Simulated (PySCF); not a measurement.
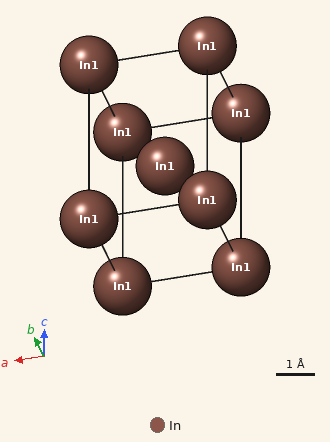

**Figure 1.** The structure as given in the input (spheres-only view of the cell 2 times as large as that of the calculation, set on its symmetry axes, seen at an oblique angle; atoms are numbered from 1 in the order of the input). An atom can appear more than once, as a periodic image.

In: charges calculation

In (I4/mmm, 1 atom in the cell), computed with Kohn-Sham DFT of a periodic cell in Gaussian orbitals, PBE0(a), DZVP-MOLOPT-HYB/GTH-HYB (UZH), no spin polarisation (PySCF 2.14.0).

The structure derives from an entry of the Crystallography Open Database. It belongs to a series of runs on one base structure; here: exact exchange share = 0.25.

### The input
```python
import json
import numpy as np
from pyscf.pbc import gto, scf, dft, df
from pyscf.pbc.tools import pyscf_ase
import spglib
from ase import Atoms
from ase.io import read

conv = read('In.cif')
a, x, z = spglib.find_primitive((conv.cell[:], conv.get_scaled_positions(), conv.numbers), symprec=1e-4)
atoms = Atoms(z, cell=a, scaled_positions=x, pbc=True)
cell = pyscf_ase.cell_from_ase(atoms)
cell.basis = 'DZVP-MOLOPT-HYB-GTH-q13'
cell.pseudo = 'GTH-HYB-q13'
cell.ke_cutoff = 88  # hartree
cell.exp_to_discard = 0.02
cell.precision = 1e-08
cell.max_memory = 5880  # MB
cell.verbose = 4
cell.build()

res = {}
kpts = cell.make_kpts([2, 2, 2])
mf = dft.KRKS(cell, kpts, xc='0.25*HF + 0.75*GGA_X_PBE, GGA_C_PBE', exxdiv='ewald')
mf = mf.density_fit()
mf.with_df._cderi = 'cderi.h5'  # three-centre integrals saved by an earlier run on this cell, basis and mesh
mf.grids = dft.gen_grid.UniformGrids(cell)
mf = mf.smearing(sigma=0.00183747, method='fermi')  # hartree
mf.conv_tol = 1e-07
mf.max_cycle = 60

mf.kernel()
res.update(converged=bool(mf.converged), e_tot=mf.e_tot, nelec=cell.nelectron, nao=cell.nao, mesh=list(map(int, cell.mesh)), a=cell.lattice_vectors().tolist(), coords=cell.atom_coords().tolist(),
           mo_energy=[np.real(x).tolist() for x in mf.mo_energy], mo_occ=[np.real(x).tolist() for x in mf.mo_occ])
res.update(e_free=mf.e_free, e_zero=mf.e_zero)
res.update(kpts=cell.get_scaled_kpts(kpts).tolist())
res['parts'] = {k: float(np.real(v)) for k, v in mf.scf_summary.items() if np.isscalar(v)}
json.dump(res, open('results.json', 'w'))
if not mf.converged:
    raise SystemExit('SCF not converged')

print('levels (eV)')
for i, kp in enumerate(res['kpts'][:40]):
    print('k %7.4f %7.4f %7.4f  ' % tuple(kp), ' '.join('%.3f' % (x * 27.211386) for x in res['mo_energy'][i][:12]))

# Mulliken populations
dm, s = np.asarray(mf.make_rdm1()), np.asarray(mf.get_ovlp())
sites = cell.aoslice_by_atom()[:, 2:]
tot = np.einsum('kij,kji->i', dm, s).real / len(kpts)
res['mulliken'] = [cell.atom_charge(i) - tot[a0:a1].sum() for i, (a0, a1) in enumerate(sites)]
print('Mulliken charges', np.round(res['mulliken'], 5))
res['meta_lowdin'] = mf.mulliken_meta()[1].tolist()
res['done'] = True
json.dump(res, open('results.json', 'w'))
```

### File In.cif
```
data_In
_cell_length_a 3.25094000
_cell_length_b 3.25094000
_cell_length_c 4.94740000
_cell_angle_alpha 90.00000000
_cell_angle_beta 90.00000000
_cell_angle_gamma 90.00000000
_space_group_name_H-M_alt 'I4/mmm'
_space_group_name_Hall '-I 4 2'
_space_group_IT_number 139
loop_
_space_group_symop_operation_xyz
'x,y,z'
'-x,-y,-z'
'-y,x,z'
'y,-x,-z'
'-x,-y,z'
'x,y,-z'
'y,-x,z'
'-y,x,-z'
'x,-y,-z'
'-x,y,z'
'-y,-x,-z'
'y,x,z'
'-x,y,-z'
'x,-y,z'
'y,x,-z'
'-y,-x,z'
'x+1/2,y+1/2,z+1/2'
'-x+1/2,-y+1/2,-z+1/2'
'-y+1/2,x+1/2,z+1/2'
'y+1/2,-x+1/2,-z+1/2'
'-x+1/2,-y+1/2,z+1/2'
'x+1/2,y+1/2,-z+1/2'
'y+1/2,-x+1/2,z+1/2'
'-y+1/2,x+1/2,-z+1/2'
'x+1/2,-y+1/2,-z+1/2'
'-x+1/2,y+1/2,z+1/2'
'-y+1/2,-x+1/2,-z+1/2'
'y+1/2,x+1/2,z+1/2'
'-x+1/2,y+1/2,-z+1/2'
'x+1/2,-y+1/2,z+1/2'
'y+1/2,x+1/2,-z+1/2'
'-y+1/2,-x+1/2,z+1/2'
loop_
_atom_site_label
_atom_site_type_symbol
_atom_site_symmetry_multiplicity
_atom_site_Wyckoff_symbol
_atom_site_fract_x
_atom_site_fract_y
_atom_site_fract_z
_atom_site_occupancy
In1 In 2 a 0.0000000000 0.0000000000 0.0000000000 1
```

Machine: 4 threads of Intel Xeon @ 2.50GHz (Skylake/Cascade Lake), 189 GiB of memory available, shared host.

Launched with:
```bash
OMP_NUM_THREADS=4 python -u run.py > log
```

### The program's output
```
UserWarning: Electron number 13 and spin 0 are not consistent in cell

  warnings.warn('Electron number %d and spin %d are not consistent '
Discarded 0 diffused primitive functions, 0 contracted functions

PySCF version 2.14.0

[INPUT] verbose = 4
[INPUT] num. atoms = 1
[INPUT] num. electrons = 13
[INPUT] charge = 0
[INPUT] spin (= nelec alpha-beta = 2S) = 0
[INPUT] symmetry False subgroup None
[INPUT] Mole.unit = angstrom
[INPUT] Symbol           X                Y                Z      unit          X                Y                Z       unit  Magmom
[INPUT]  1 In     0.000000000000   0.000000000000   0.000000000000 AA    0.000000000000   0.000000000000   0.000000000000 Bohr   0.0

nuclear repulsion = -43.5099901328516
number of shells = 4
number of NR pGTOs = 96
number of NR cGTOs = 25
basis = DZVP-MOLOPT-HYB-GTH-q13
ecp = {}
lattice vectors  a1 [-3.071693124, 3.071693124, 4.674615514]
                 a2 [3.071693124, -3.071693124, 4.674615514]
                 a3 [3.071693124, 3.071693124, -4.674615514]
dimension = 3
low_dim_ft_type = None
Cell volume = 176.426
exp_to_discard = 0.02
rcut = 35.509765263689445 (nimgs = [7 7 9])
precision = 1e-08
pseudo = GTH-HYB-q13
ke_cutoff = 88
    = [29 29 29] mesh (24389 PWs)

******** <class 'pyscf.pbc.scf.smearing.SmearingKRKS'> ********
method = SmearingKRKS
initial guess = minao
damping factor = 0
level_shift factor = 0
DIIS = <class 'pyscf.scf.diis.CDIIS'>
diis_start_cycle = 1
diis_space = 8
diis_damp = 0
SCF conv_tol = 1e-07
SCF conv_tol_grad = None
SCF max_cycles = 60
direct_scf = True
direct_scf_tol = 1e-13

******** PBC SCF flags ********
N kpts = 8
Exchange divergence treatment (exxdiv) = ewald
    madelung (= occupied orbital energy shift) = 0.2574555629162817
    Total energy shift due to Ewald probe charge = -1/2 * Nelec*madelung = -1.67346115896
Smearing method = fermi
DF object = <pyscf.pbc.df.df.GDF object>
XC functionals = 0.25*HF + 0.75*GGA_X_PBE, GGA_C_PBE
small_rho_cutoff = 0
Uniform grid, mesh = [29 29 29]
Set gradient conv threshold to 0.000316228

******** <class 'pyscf.pbc.df.rsdf_builder._RSNucBuilder'> ********
mesh = [11 11 11] (1331 PWs)
ke_cutoff = 12.118083983261156
omega = 0.42934293321244366
exclude_d_aux = False
exclude_dd_block = True
j2c_eig_always = False
has_long_range = True
nelec by numeric integration = 12.999999999999895
init E= -56.7540787931701
    sigma = 0.00183747  Optimized mu = 0.267241561638  entropy = 0.476587528753
nelec by numeric integration = 12.999999999999986
    Total E(T) = -56.7762189201191  Free energy = -56.7770946354055  E0 = -56.7766567777623
cycle= 1 E= -56.7762189201191  delta_E= -0.0221  |g|= 0.838  |ddm|=  5.9
    sigma = 0.00183747  Optimized mu = 0.328224118538  entropy = 0.49939807643
nelec by numeric integration = 12.99999999999999
    Total E(T) = -56.8425469644728  Free energy = -56.8434645934563  E0 = -56.8430057789646
cycle= 2 E= -56.8425469644728  delta_E= -0.0663  |g|= 0.45  |ddm|= 4.91
    sigma = 0.00183747  Optimized mu = 0.317583948608  entropy = 0.380701636472
nelec by numeric integration = 12.99999999999999
    Total E(T) = -56.8638945322171  Free energy = -56.8645940600531  E0 = -56.8642442961351
cycle= 3 E= -56.8638945322171  delta_E= -0.0213  |g|= 0.00531  |ddm|= 1.41
    sigma = 0.00183747  Optimized mu = 0.318529970145  entropy = 0.359659905233
nelec by numeric integration = 12.999999999999991
    Total E(T) = -56.863945152837  Free energy = -56.8646060171231  E0 = -56.8642755849801
cycle= 4 E= -56.863945152837  delta_E= -5.06e-05  |g|= 0.000538  |ddm|= 0.04
    sigma = 0.00183747  Optimized mu = 0.317914028494  entropy = 0.354210790717
nelec by numeric integration = 12.999999999999991
    Total E(T) = -56.8639558770969  Free energy = -56.8646067287985  E0 = -56.8642813029477
cycle= 5 E= -56.8639558770969  delta_E= -1.07e-05  |g|= 9.43e-05  |ddm|= 0.00836
    sigma = 0.00183747  Optimized mu = 0.31781077866  entropy = 0.353469910315
nelec by numeric integration = 12.99999999999999
    Total E(T) = -56.8639572500151  Free energy = -56.8646067403712  E0 = -56.8642819951931
cycle= 6 E= -56.8639572500151  delta_E= -1.37e-06  |g|= 4.81e-06  |ddm|= 0.00129
    sigma = 0.00183747  Optimized mu = 0.317815770495  entropy = 0.353504965078
nelec by numeric integration = 12.999999999999986
    Total E(T) = -56.8639571856354  Free energy = -56.8646067404036  E0 = -56.8642819630195
cycle= 7 E= -56.8639571856354  delta_E= 6.44e-08  |g|= 2.8e-07  |ddm|= 5.74e-05
    sigma = 0.00183747  Optimized mu = 0.317816054072  entropy = 0.353507020922
```

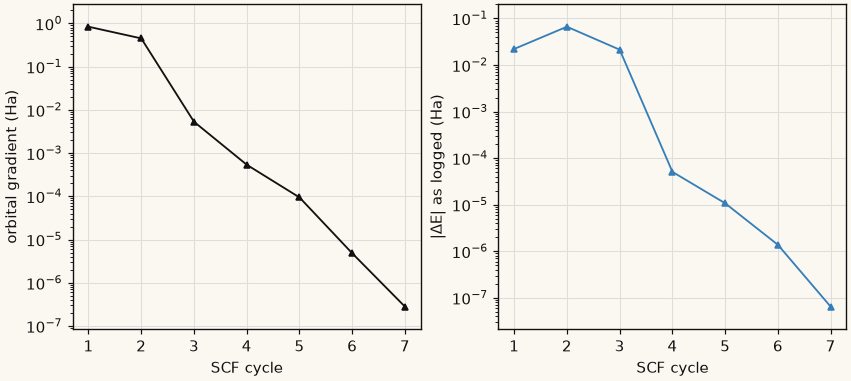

**Figure 2.** Convergence of the self-consistent field: orbital gradient and size of the energy change against the SCF cycle. The residual falls at every step.

```
nelec by numeric integration = 12.999999999999991
    Total E(T) = -56.8639571818941  Free energy = -56.8646067404398  E0 = -56.8642819611669
Extra cycle  E= -56.8639571818941  delta_E= 3.74e-09  |g|= 6.66e-07  |ddm|= 0.000197
converged SCF energy = -56.8639571818941
levels (eV)
k  0.0000  0.0000  0.0000   -6.791 -6.619 -6.619 -6.513 -6.479 -0.875 22.441 22.441 22.755 25.511 26.672 27.342
k -0.0000  0.0000  0.5000   -6.863 -6.831 -6.333 -6.329 -6.312 8.649 8.961 14.853 15.311 19.192 19.279 34.875
k -0.0000  0.5000  0.0000   -6.751 -6.696 -6.631 -6.363 -6.320 5.020 5.868 19.210 20.991 24.461 25.359 26.612
k -0.0000  0.5000  0.5000   -6.751 -6.696 -6.631 -6.363 -6.320 5.020 5.868 19.210 20.991 24.461 25.359 26.612
k  0.5000 -0.0000  0.0000   -6.751 -6.696 -6.631 -6.363 -6.320 5.020 5.868 19.210 20.991 24.461 25.359 26.612
k  0.5000  0.0000  0.5000   -6.751 -6.696 -6.631 -6.363 -6.320 5.020 5.868 19.210 20.991 24.461 25.359 26.612
k  0.5000  0.5000  0.0000   -6.863 -6.831 -6.333 -6.329 -6.312 8.649 8.961 14.853 15.311 19.192 19.279 34.875
k  0.5000  0.5000  0.5000   -6.965 -6.768 -6.379 -6.301 -6.301 6.454 6.566 16.159 16.159 20.279 20.967 37.010
Mulliken charges [0.]
 ** Mulliken pop on meta-lowdin orthogonal AOs **
 ** Mulliken pop  **
pop of  0 In 5s           1.72587
pop of  0 In 6s           0.01514
pop of  0 In 5px          0.34988
pop of  0 In 5py          0.34988
pop of  0 In 5pz          0.55035
pop of  0 In 6px          0.00023
pop of  0 In 6py          0.00023
pop of  0 In 6pz          0.00025
pop of  0 In 4dxy         1.96941
pop of  0 In 4dyz         1.97930
pop of  0 In 4dz^2        1.97570
pop of  0 In 4dxz         1.97930
pop of  0 In 4dx2-y2      1.98127
pop of  0 In 5dxy         0.03109
pop of  0 In 5dyz         0.02204
pop of  0 In 5dz^2        0.02812
pop of  0 In 5dxz         0.02204
pop of  0 In 5dx2-y2      0.01976
pop of  0 In 4f-3         0.00000
pop of  0 In 4f-2         0.00000
pop of  0 In 4f-1         0.00000
pop of  0 In 4f+0         0.00008
pop of  0 In 4f+1         0.00000
pop of  0 In 4f+2         0.00005
pop of  0 In 4f+3         0.00000
 ** Mulliken atomic charges  **
charge of    0In =      0.00000
```

### Key numbers

| quantity | value |
| --- | --- |
| outcome | converged |
| space group (tolerance 0.01 Å) | I4/mmm (139) |
| electrons treated | 13 |
| free energy | −1547.3648 eV |
| total energy | −1547.3471 eV |
| Fermi energy | 8.648 eV |
| gap on the k-point mesh | none (metallic) |
| wall time | 66 s (CPU time 3.7 min) |
| peak memory | 0.48 GiB |

Points of doubt noted for this run: coarse mesh; mesh coarse for exact exchange. The k-point mesh is coarse for a cell of this size, so the results may not be converged.
